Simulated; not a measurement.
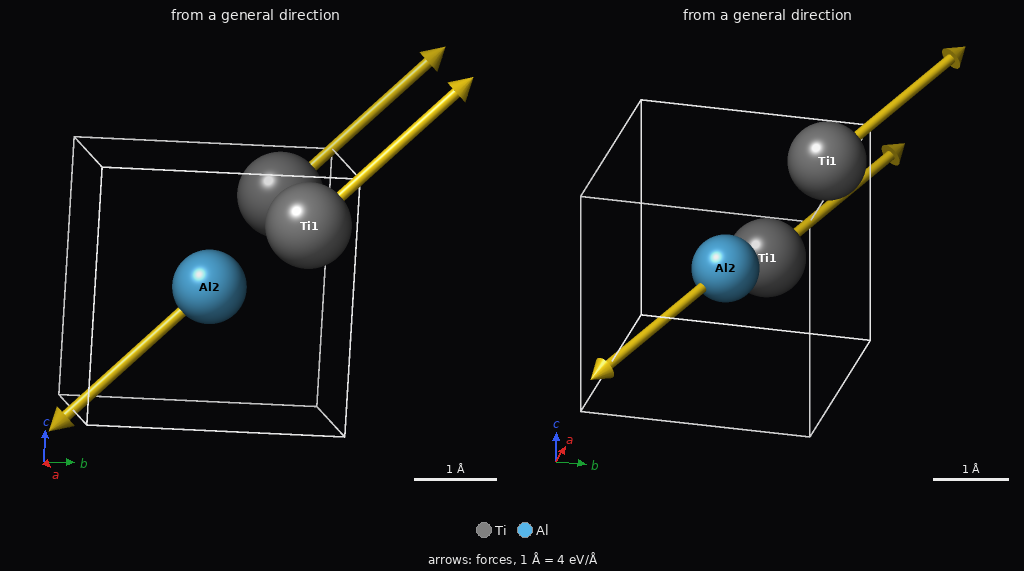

A spheres-only picture of a crystal structure, seen from two general directions. The frame is the simulation cell; atoms at its boundary are shown with their periodic copies. The arrows are the computed forces on the atoms.

System: TiAl. The calculation used an electronic-structure code, DFT r2SCAN, scalar-relativistic, plane waves, PAW, with a 500 eV plane-wave basis, a 16×16×16 k-point grid, Gaussian smearing of 0.15 eV, no spin polarisation.

**Is this an equilibrium geometry?**

No. The atoms still feel forces of up to about 8.9 eV/Å, far above a usual threshold of 0.01 to 0.03 eV/Å.

**Which atom carries the strongest force?**

Ti1 and Al2, about 8.9 eV/Å.

It goes back to a structure listed in the Materials Project. The cell was then strained or its atoms displaced on purpose. The program was used for an electronic-structure calculation on it.

Timing: the r2SCAN single point behind this (2 atoms in its input) took 52 s of wall time on one thread of Arm Neoverse V1, with a peak memory of 0.71 GiB. The host was shared, and the program was a development build.
